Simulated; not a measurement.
# SiGeHO (doublet): correlated methods under varied settings at a displaced geometry (v2)

Aim: run SiGeHO (doublet) at one geometry under a spread of methods and options, and see what each costs and gives.

Program: an electronic-structure code, Gaussian basis. Level of theory: the settings change from run to run. These are calculated values, not measurements.

30 further runs of the same task are left out: 19 that didn't finish, 11 set aside as unsound or not needed.

### Step 1. What is computed

The geometry is a PBE0/def2-TZVP stationary point (not a proven minimum) with its atoms shifted at random (size 0.100 Å). No spin-orbit coupling is included. The filled d shell of Ge may be among the frozen orbitals whatever the setting's name suggests; the logs give the count.

4 atoms, charge 0, spin multiplicity 2.

Atoms are counted from 1 here; the program's logs count them from 0.

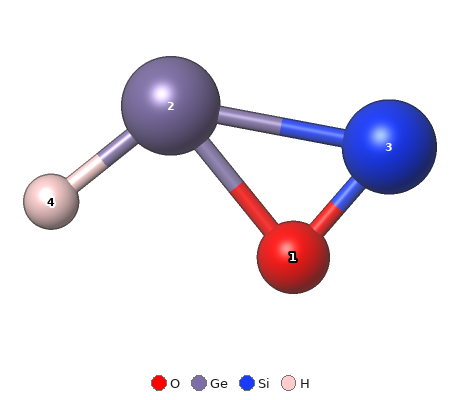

The geometry (oxygen red, germanium purple, silicon blue, hydrogen pink); atoms are numbered from 1 in the order of the file.

### Step 2. HF/cc-pVDZ

The input, in.yaml:

```yaml
crystal:
  periodic: [false, false, false]
  atoms:
    - {symbol: O, position_ang: [0.122823, -1.066781, -0.921082]}
    - {symbol: Ge, position_ang: [-0.042051, 0.112959, 0.787102]}
    - {symbol: Si, position_ang: [0.034569, 0.359314, -1.573027]}
    - {symbol: H, position_ang: [0.117678, -1.219294, 1.727198]}
basis:
  gaussian: {orbitals: cc-pVDZ}
magnetization: {spin_polarized: false, initial_magnetization: 1}
hamiltonian: {xc: hf}
output: {forces: true, orbitals: {seedname: orbitals}}
```

Launch:

```sh
$ dft run in.yaml --threads 1 --pin off --events-out ev --progress --plain --max-ram 2393MiB
```

Log:

```text
Functional definition: HF
  name "HF"
  cite "Fock, Z. Phys. 61, 126 (1930) doi:10.1007/BF01340294"
  parent pbe
  exchange = exact_x
  correlation = 0
683 factors; integrals over basis functions are off by at most 1.3e-3 eV
mean field evaluation 1: about -66382.2170 eV, gradient 4.1e1 eV
mean field evaluation 2: about -66382.2460 eV, gradient 4.1e1 eV
mean field evaluation 4: about -66386.1090 eV, gradient 3.2e0 eV
mean field evaluation 8: about -66386.2413 eV, gradient 3.4e-1 eV
mean field evaluation 16: about -66384.3343 eV, gradient 9.4e0 eV
mean field evaluation 32: about -66381.5625 eV, gradient 1.6e1 eV
mean field evaluation 64: about -66385.0724 eV, gradient 7.9e-1 eV
mean field -66386.24524272 eV, -2439.6495144567 hartree, gradient 1.5e-5 eV, S^2 0.750000; 0 other end points of the search recorded, 0 dependent functions left out
the calculation of the forces begins
reference -66386.24524272 eV, -2439.6495144567 hartree; 28, 27 occupied and 36, 37 virtual orbitals, 683 factors
Total energy: -66386.24524272 eV, -2439.6495144567 hartree
Atom 0 at     0.122823    -1.066781    -0.921082 Å, force    -0.091583     0.044943    -0.053320 eV/Å
Atom 1 at    -0.042051     0.112959     0.787102 Å, force     0.026341    -1.545665     2.051018 eV/Å
Atom 2 at     0.034569     0.359314    -1.573027 Å, force     0.130571     0.239126    -1.380621 eV/Å
Atom 3 at     0.117678    -1.219294     1.727198 Å, force    -0.065329     1.261596    -0.617077 eV/Å
Dipole moment:    -0.009835     0.408535    -0.288234 e Å
```

Wall time 7.5 s (1 thread of AMD EPYC, shared host).

### Step 3. CASSCF(3,5)/6-31G

in.yaml: that of step 2 with these lines changed.

```diff
@@ -8,5 +8,5 @@
 basis:
-  gaussian: {orbitals: cc-pVDZ}
+  gaussian: {orbitals: 6-31G}
 magnetization: {spin_polarized: false, initial_magnetization: 1}
-hamiltonian: {xc: hf}
-output: {forces: true, orbitals: {seedname: orbitals}}
+correlation: {active_space: {window: {electrons: 3, orbitals: 5}, states: [{multiplicity: 2, weights: [1, 0.5]}, {multiplicity: 4, weights: [1]}]}}
+output: {forces: true}
```

Same command.

Log, cut to the lines that bear on the results:

```text
Functional definition: HF
  name "HF"
  cite "Fock, Z. Phys. 61, 126 (1930) doi:10.1007/BF01340294"
  parent pbe
[...]
947 factors; integrals over basis functions are off by at most 1.2e-7 eV
[...]
mean field -66375.29565323 eV, -2439.2471244650 hartree, gradient 1.7e-6 eV, S^2 0.750000; 4 other end points of the search recorded, 0 dependent functions left out
reference -66375.29565323 eV, -2439.2471244650 hartree; 28, 27 occupied and 25, 26 virtual orbitals, 947 factors
state -66375.73381858 eV, -2439.2632267444 hartree
state -66374.32165150 eV, -2439.2113305614 hartree
state -66372.96667262 eV, -2439.1615360061 hartree
[...]
Total energy: -66374.34452678 eV, -2439.2121712125 hartree
Atom 0 at     0.122823    -1.066781    -0.921082 Å, force     0.136702    -3.098764     1.992443 eV/Å
Atom 1 at    -0.042051     0.112959     0.787102 Å, force     0.019776    -1.382173     2.633834 eV/Å
Atom 2 at     0.034569     0.359314    -1.573027 Å, force    -0.094669     3.694892    -4.118193 eV/Å
Atom 3 at     0.117678    -1.219294     1.727198 Å, force    -0.061810     0.786045    -0.508085 eV/Å
Dipole moment:    -0.054489     0.574822     0.022782 e Å
```

Wall time 21 s (1 thread of AMD EPYC, shared host).

From the report: 50 determinants; active occupations (of the averaged states) 1.55, 0.80, 0.63, 0.02, 0.01.

### Step 4. BCCD on ROHF/cc-pVDZ

in.yaml: that of step 3 with these lines changed.

```diff
@@ -8,5 +8,6 @@
 basis:
-  gaussian: {orbitals: 6-31G}
+  gaussian: {orbitals: cc-pVDZ}
 magnetization: {spin_polarized: false, initial_magnetization: 1}
-correlation: {active_space: {window: {electrons: 3, orbitals: 5}, states: [{multiplicity: 2, weights: [1, 0.5]}, {multiplicity: 4, weights: [1]}]}}
+correlation: {method: bccd, electrons: outside_noble_gas}
+scf: {omitted_lower_state_checks: [cluster_reference]}
 output: {forces: true}
```

Same command.

Log, cut to the lines that bear on the results:

```text
Functional definition: HF
  name "HF"
  cite "Fock, Z. Phys. 61, 126 (1930) doi:10.1007/BF01340294"
  parent pbe
[...]
683 factors; integrals over basis functions are off by at most 1.3e-3 eV
[...]
mean field -66386.24524272 eV, -2439.6495144567 hartree, gradient 8.5e-6 eV, S^2 0.750000; 4 other end points of the search recorded, 0 dependent functions left out
20 core orbitals not correlated: weight in the atoms' cores, before any rotation towards them, 0.997 or more for the frozen orbitals, at most 0.002 for the correlated occupied ones
reference -66386.24524272 eV, -2439.6495144567 hartree; 8, 7 occupied and 36, 37 virtual orbitals, 683 factors
second order -9.48577427 eV of doubles, -0.05758002 eV of singles
cycle   1  -9.56509019 eV  change   -2.0e-2 eV  update   1.4e-1
[...]
cycle  23  -10.12643088 eV  change   -6.1e-8 eV  update   4.9e-7
[...]
Total energy: -66396.37167360 eV, -2440.0216539277 hartree
Atom 0 at     0.122823    -1.066781    -0.921082 Å, force     0.071207    -1.844179     0.394157 eV/Å
Atom 1 at    -0.042051     0.112959     0.787102 Å, force    -0.019791    -0.814379     1.811155 eV/Å
Atom 2 at     0.034569     0.359314    -1.573027 Å, force    -0.006680     1.764475    -1.676602 eV/Å
Atom 3 at     0.117678    -1.219294     1.727198 Å, force    -0.044736     0.894083    -0.528710 eV/Å
Dipole moment:    -0.006005     0.315791    -0.264582 e Å
Checks for a lower state left out: cluster_reference
```

It took 34 s on 1 thread of AMD EPYC, shared host; peak memory 0.28 GiB.

From the report: correlation -10.1264 eV; largest double amplitude 0.08.

### Step 5. HF/cc-pVDZ

The input, in.yaml:

```yaml
crystal:
  periodic: [false, false, false]
  atoms:
    - {symbol: O, position_ang: [0.122823, -1.066781, -0.921082]}
    - {symbol: Ge, position_ang: [-0.042051, 0.112959, 0.787102]}
    - {symbol: Si, position_ang: [0.034569, 0.359314, -1.573027]}
    - {symbol: H, position_ang: [0.117678, -1.219294, 1.727198]}
basis:
  gaussian: {orbitals: cc-pVDZ}
magnetization: {spin_polarized: true, initial_magnetization: 1}
hamiltonian: {xc: hf}
output: {forces: true, orbitals: {seedname: orbitals}}
```

The command is unchanged.

Log, cut to the lines that bear on the results:

```text
Functional definition: HF
  name "HF"
  cite "Fock, Z. Phys. 61, 126 (1930) doi:10.1007/BF01340294"
  parent pbe
[...]
683 factors; integrals over basis functions are off by at most 1.3e-3 eV
[...]
mean field -66386.37384160 eV, -2439.6542403785 hartree, gradient 1.8e-5 eV, S^2 0.808424; 3 other end points of the search recorded, 0 dependent functions left out
[...]
reference -66386.37384160 eV, -2439.6542403785 hartree; 28, 27 occupied and 36, 37 virtual orbitals, 683 factors
Total energy: -66386.37384160 eV, -2439.6542403785 hartree
Atom 0 at     0.122823    -1.066781    -0.921082 Å, force    -0.061957    -0.045947     0.009589 eV/Å
Atom 1 at    -0.042051     0.112959     0.787102 Å, force     0.064976    -1.577488     1.983560 eV/Å
Atom 2 at     0.034569     0.359314    -1.573027 Å, force     0.092386     0.346257    -1.382308 eV/Å
Atom 3 at     0.117678    -1.219294     1.727198 Å, force    -0.095405     1.277177    -0.610841 eV/Å
Dipole moment:    -0.013564     0.411071    -0.275883 e Å
```

Wall time 21 s (1 thread of AMD EPYC, shared host).

From the report: ⟨S²⟩ of the determinant 0.808 (pure doublet: 0.75).

### Step 6. MRCISD+Q(relaxed)(7,5)/STO-3G

The input, in.yaml:

```yaml
crystal:
  periodic: [false, false, false]
  atoms:
    - {symbol: O, position_ang: [0.122823, -1.066781, -0.921082]}
    - {symbol: Ge, position_ang: [-0.042051, 0.112959, 0.787102]}
    - {symbol: Si, position_ang: [0.034569, 0.359314, -1.573027]}
    - {symbol: H, position_ang: [0.117678, -1.219294, 1.727198]}
basis:
  gaussian: {orbitals: STO-3G}
magnetization: {spin_polarized: false, initial_magnetization: 1}
correlation: {method: fic_mrcisd_q_relaxed, electrons: outside_noble_gas, active_space: {window: {electrons: 7, orbitals: 5}, states: [{multiplicity: 2, weights: [0.5, 1, 1]}]}}
scf: {lower_state_search: light}
```

The command is unchanged.

Log:

```text
Functional definition: HF
  name "HF"
  cite "Fock, Z. Phys. 61, 126 (1930) doi:10.1007/BF01340294"
  parent pbe
  exchange = exact_x
  correlation = 0
508 factors; integrals over basis functions are off by at most 3.8e-8 eV
mean field evaluation 1: about -65621.3517 eV, gradient 2.7e1 eV
mean field evaluation 2: about -65621.3981 eV, gradient 2.7e1 eV
mean field evaluation 4: about -65624.5602 eV, gradient 1.6e0 eV
mean field evaluation 8: about -65624.6221 eV, gradient 1.1e-3 eV
mean field evaluation 16: about -65624.2814 eV, gradient 3.9e0 eV
mean field -65624.62101102 eV, -2411.6603401894 hartree, gradient 1.9e-6 eV, S^2 0.750000; 1 other end points of the search recorded, 0 dependent functions left out
reference -65624.62101102 eV, -2411.6603401894 hartree; 28, 27 occupied and 5, 6 virtual orbitals, 508 factors
state -65625.55410086 eV, -2411.6946306084 hartree
state -65623.63668697 eV, -2411.6241669474 hartree
state -65621.82506866 eV, -2411.5575912027 hartree
contracted CI cycle   1: correlation 0.00000000 eV, 0.0000000000 hartree, residual 1.06e1 eV
contracted CI cycle   2: correlation -3.04403891 eV, -0.1118663664 hartree, residual 3.04e0 eV
contracted CI cycle   3: correlation -3.35686761 eV, -0.1233626092 hartree, residual 1.29e0 eV
contracted CI cycle   4: correlation -3.40072578 eV, -0.1249743671 hartree, residual 7.97e-1 eV
contracted CI cycle   5: correlation -3.41955734 eV, -0.1256664144 hartree, residual 4.12e-1 eV
contracted CI cycle   6: correlation -3.42581176 eV, -0.1258962601 hartree, residual 2.20e-1 eV
contracted CI cycle   7: correlation -3.42773165 eV, -0.1259668147 hartree, residual 1.04e-1 eV
contracted CI cycle   8: correlation -3.42811265 eV, -0.1259808164 hartree, residual 4.52e-2 eV
contracted CI cycle   9: correlation -3.42818136 eV, -0.1259833411 hartree, residual 2.35e-2 eV
contracted CI cycle  10: correlation -3.42819629 eV, -0.1259838899 hartree, residual 1.31e-2 eV
contracted CI cycle  11: correlation -3.42820126 eV, -0.1259840725 hartree, residual 5.68e-3 eV
contracted CI cycle  12: correlation -3.42820218 eV, -0.1259841062 hartree, residual 3.19e-3 eV
contracted CI cycle  13: correlation -3.42820243 eV, -0.1259841155 hartree, residual 1.59e-3 eV
contracted CI cycle  14: correlation -3.42820250 eV, -0.1259841182 hartree, residual 6.53e-4 eV
state -65625.55410086 eV, -2411.6946306084 hartree; corrected -65629.58282052 eV, -2411.8426833250 hartree
contracted CI cycle   1: correlation 0.00000000 eV, 0.0000000000 hartree, residual 1.05e1 eV
contracted CI cycle   2: correlation -2.86307583 eV, -0.1052160962 hartree, residual 3.06e0 eV
contracted CI cycle   3: correlation -3.17387677 eV, -0.1166378201 hartree, residual 1.14e0 eV
contracted CI cycle   4: correlation -3.20974212 eV, -0.1179558473 hartree, residual 7.32e-1 eV
contracted CI cycle   5: correlation -3.22584344 eV, -0.1185475599 hartree, residual 3.41e-1 eV
contracted CI cycle   6: correlation -3.23004348 eV, -0.1187019083 hartree, residual 1.69e-1 eV
contracted CI cycle   7: correlation -3.23125445 eV, -0.1187464108 hartree, residual 8.04e-2 eV
contracted CI cycle   8: correlation -3.23147183 eV, -0.1187543993 hartree, residual 5.10e-2 eV
contracted CI cycle   9: correlation -3.23154641 eV, -0.1187571402 hartree, residual 3.01e-2 eV
contracted CI cycle  10: correlation -3.23158301 eV, -0.1187584851 hartree, residual 1.57e-2 eV
contracted CI cycle  11: correlation -3.23159799 eV, -0.1187590356 hartree, residual 1.30e-2 eV
contracted CI cycle  12: correlation -3.23162514 eV, -0.1187600336 hartree, residual 3.36e-2 eV
contracted CI cycle  13: correlation -3.23144880 eV, -0.1187535530 hartree, residual 1.06e-1 eV
contracted CI cycle  14: correlation -3.23156391 eV, -0.1187577832 hartree, residual 1.93e-2 eV
contracted CI cycle  15: correlation -3.23157698 eV, -0.1187582636 hartree, residual 1.19e-2 eV
contracted CI cycle  16: correlation -3.23158291 eV, -0.1187584816 hartree, residual 7.61e-3 eV
contracted CI cycle  17: correlation -3.23158538 eV, -0.1187585721 hartree, residual 4.33e-3 eV
contracted CI cycle  18: correlation -3.23158604 eV, -0.1187585963 hartree, residual 2.18e-3 eV
contracted CI cycle  19: correlation -3.23158620 eV, -0.1187586025 hartree, residual 9.74e-4 eV
contracted CI cycle  20: correlation -3.23158623 eV, -0.1187586037 hartree, residual 4.50e-4 eV
state -65623.63668697 eV, -2411.6241669474 hartree; corrected -65627.34357299 eV, -2411.7603924961 hartree
contracted CI cycle   1: correlation -0.00000000 eV, -0.0000000000 hartree, residual 1.05e1 eV
contracted CI cycle   2: correlation -2.93339861 eV, -0.1078004105 hartree, residual 3.15e0 eV
contracted CI cycle   3: correlation -3.31356869 eV, -0.1217714032 hartree, residual 1.38e0 eV
contracted CI cycle   4: correlation -3.38775044 eV, -0.1244975325 hartree, residual 7.72e-1 eV
contracted CI cycle   5: correlation -3.42440136 eV, -0.1258444289 hartree, residual 1.24e0 eV
contracted CI cycle   6: correlation -3.21493858 eV, -0.1181468138 hartree, residual 3.58e0 eV
contracted CI cycle   7: correlation -3.39655442 eV, -0.1248210728 hartree, residual 7.94e-1 eV
contracted CI cycle   8: correlation -3.41393233 eV, -0.1254596990 hartree, residual 4.37e-1 eV
contracted CI cycle   9: correlation -3.42397204 eV, -0.1258286516 hartree, residual 4.71e-1 eV
contracted CI cycle  10: correlation -3.43843818 eV, -0.1263602725 hartree, residual 6.49e-1 eV
contracted CI cycle  11: correlation -3.41423783 eV, -0.1254709259 hartree, residual 6.00e-1 eV
contracted CI cycle  12: correlation -3.42322975 eV, -0.1258013729 hartree, residual 2.60e-1 eV
contracted CI cycle  13: correlation -3.42674527 eV, -0.1259305661 hartree, residual 2.39e-1 eV
contracted CI cycle  14: correlation -3.42934409 eV, -0.1260260707 hartree, residual 2.13e-1 eV
contracted CI cycle  15: correlation -3.44398680 eV, -0.1265641805 hartree, residual 1.23e0 eV
contracted CI cycle  16: correlation -3.42643972 eV, -0.1259193372 hartree, residual 2.12e-1 eV
contracted CI cycle  17: correlation -3.42990668 eV, -0.1260467458 hartree, residual 2.41e-1 eV
contracted CI cycle  18: correlation -3.43263976 eV, -0.1261471845 hartree, residual 2.42e-1 eV
contracted CI cycle  19: correlation -3.43743474 eV, -0.1263233967 hartree, residual 3.79e-1 eV
contracted CI cycle  20: correlation -3.41913117 eV, -0.1256507529 hartree, residual 7.61e-1 eV
contracted CI cycle  21: correlation -3.43437628 eV, -0.1262110006 hartree, residual 3.26e-1 eV
contracted CI cycle  22: correlation -3.43804000 eV, -0.1263456397 hartree, residual 2.35e-1 eV
contracted CI cycle  23: correlation -3.44170719 eV, -0.1264804065 hartree, residual 2.71e-1 eV
contracted CI cycle  24: correlation -3.45251058 eV, -0.1268774235 hartree, residual 5.63e-1 eV
contracted CI cycle  25: correlation -3.43913890 eV, -0.1263860236 hartree, residual 3.09e-1 eV
contracted CI cycle  26: correlation -3.44153980 eV, -0.1264742547 hartree, residual 1.35e-1 eV
contracted CI cycle  27: correlation -3.44248573 eV, -0.1265090172 hartree, residual 1.28e-1 eV
contracted CI cycle  28: correlation -3.44411113 eV, -0.1265687496 hartree, residual 2.50e-1 eV
contracted CI cycle  29: correlation -3.44172057 eV, -0.1264808979 hartree, residual 1.75e-1 eV
contracted CI cycle  30: correlation -3.44243322 eV, -0.1265070874 hartree, residual 6.30e-2 eV
contracted CI cycle  31: correlation -3.44269078 eV, -0.1265165525 hartree, residual 7.41e-2 eV
contracted CI cycle  32: correlation -3.44298948 eV, -0.1265275298 hartree, residual 8.67e-2 eV
contracted CI cycle  33: correlation -3.44218946 eV, -0.1264981293 hartree, residual 1.56e-1 eV
contracted CI cycle  34: correlation -3.44266935 eV, -0.1265157651 hartree, residual 4.42e-2 eV
contracted CI cycle  35: correlation -3.44278771 eV, -0.1265201148 hartree, residual 4.60e-2 eV
contracted CI cycle  36: correlation -3.44290439 eV, -0.1265244028 hartree, residual 4.57e-2 eV
contracted CI cycle  37: correlation -3.44186515 eV, -0.1264862114 hartree, residual 3.98e-1 eV
contracted CI cycle  38: correlation -3.44277874 eV, -0.1265197853 hartree, residual 3.56e-2 eV
contracted CI cycle  39: correlation -3.44287441 eV, -0.1265233011 hartree, residual 3.88e-2 eV
contracted CI cycle  40: correlation -3.44293208 eV, -0.1265254204 hartree, residual 3.09e-2 eV
contracted CI cycle  41: correlation -3.44321973 eV, -0.1265359911 hartree, residual 1.51e-1 eV
contracted CI cycle  42: correlation -3.44286217 eV, -0.1265228511 hartree, residual 4.13e-2 eV
contracted CI cycle  43: correlation -3.44292971 eV, -0.1265253332 hartree, residual 2.58e-2 eV
contracted CI cycle  44: correlation -3.44295863 eV, -0.1265263959 hartree, residual 1.92e-2 eV
contracted CI cycle  45: correlation -3.44301529 eV, -0.1265284781 hartree, residual 5.35e-2 eV
contracted CI cycle  46: correlation -3.44292135 eV, -0.1265250261 hartree, residual 2.74e-2 eV
contracted CI cycle  47: correlation -3.44295941 eV, -0.1265264246 hartree, residual 2.13e-2 eV
contracted CI cycle  48: correlation -3.44297624 eV, -0.1265270431 hartree, residual 1.38e-2 eV
contracted CI cycle  49: correlation -3.44299260 eV, -0.1265276444 hartree, residual 2.36e-2 eV
contracted CI cycle  50: correlation -3.44292896 eV, -0.1265253055 hartree, residual 4.96e-2 eV
contracted CI cycle  51: correlation -3.44297606 eV, -0.1265270363 hartree, residual 1.65e-2 eV
contracted CI cycle  52: correlation -3.44298489 eV, -0.1265273611 hartree, residual 8.54e-3 eV
contracted CI cycle  53: correlation -3.44299242 eV, -0.1265276379 hartree, residual 1.59e-2 eV
contracted CI cycle  54: correlation -3.44305175 eV, -0.1265298180 hartree, residual 8.69e-2 eV
contracted CI cycle  55: correlation -3.44298324 eV, -0.1265273004 hartree, residual 1.17e-2 eV
contracted CI cycle  56: correlation -3.44299013 eV, -0.1265275535 hartree, residual 8.65e-3 eV
contracted CI cycle  57: correlation -3.44299542 eV, -0.1265277478 hartree, residual 1.23e-2 eV
contracted CI cycle  58: correlation -3.44301151 eV, -0.1265283391 hartree, residual 2.13e-2 eV
contracted CI cycle  59: correlation -3.44298599 eV, -0.1265274013 hartree, residual 1.82e-2 eV
contracted CI cycle  60: correlation -3.44299504 eV, -0.1265277341 hartree, residual 7.52e-3 eV
contracted CI cycle  61: correlation -3.44300021 eV, -0.1265279238 hartree, residual 1.04e-2 eV
contracted CI cycle  62: correlation -3.44300469 eV, -0.1265280887 hartree, residual 9.76e-3 eV
contracted CI cycle  63: correlation -3.44298299 eV, -0.1265272910 hartree, residual 3.68e-2 eV
contracted CI cycle  64: correlation -3.44300032 eV, -0.1265279280 hartree, residual 6.98e-3 eV
contracted CI cycle  65: correlation -3.44300260 eV, -0.1265280119 hartree, residual 5.39e-3 eV
contracted CI cycle  66: correlation -3.44300384 eV, -0.1265280572 hartree, residual 3.87e-3 eV
contracted CI cycle  67: correlation -3.44302239 eV, -0.1265287393 hartree, residual 8.31e-2 eV
contracted CI cycle  68: correlation -3.44300258 eV, -0.1265280111 hartree, residual 3.78e-3 eV
contracted CI cycle  69: correlation -3.44300337 eV, -0.1265280400 hartree, residual 3.10e-3 eV
contracted CI cycle  70: correlation -3.44300370 eV, -0.1265280521 hartree, residual 2.13e-3 eV
contracted CI cycle  71: correlation -3.44300495 eV, -0.1265280983 hartree, residual 1.17e-2 eV
contracted CI cycle  72: correlation -3.44300330 eV, -0.1265280374 hartree, residual 2.91e-3 eV
contracted CI cycle  73: correlation -3.44300358 eV, -0.1265280479 hartree, residual 1.58e-3 eV
contracted CI cycle  74: correlation -3.44300367 eV, -0.1265280512 hartree, residual 8.10e-4 eV
contracted CI cycle  75: correlation -3.44300391 eV, -0.1265280598 hartree, residual 4.93e-3 eV
contracted CI cycle  76: correlation -3.44300355 eV, -0.1265280466 hartree, residual 1.83e-3 eV
contracted CI cycle  77: correlation -3.44300365 eV, -0.1265280503 hartree, residual 8.07e-4 eV
state -65621.82506866 eV, -2411.5575912027 hartree; corrected -65625.87793437 eV, -2411.7065312705 hartree
Total energy: -65627.20516705 eV, -2411.7553061716 hartree
```

Wall time 9 s (1 thread of AMD EPYC, shared host).

From the report: 50 determinants; active occupations (of the averaged states) 1.96, 1.95, 1.56, 1.05, 0.48.

(Part 1 of 2 ends here.)
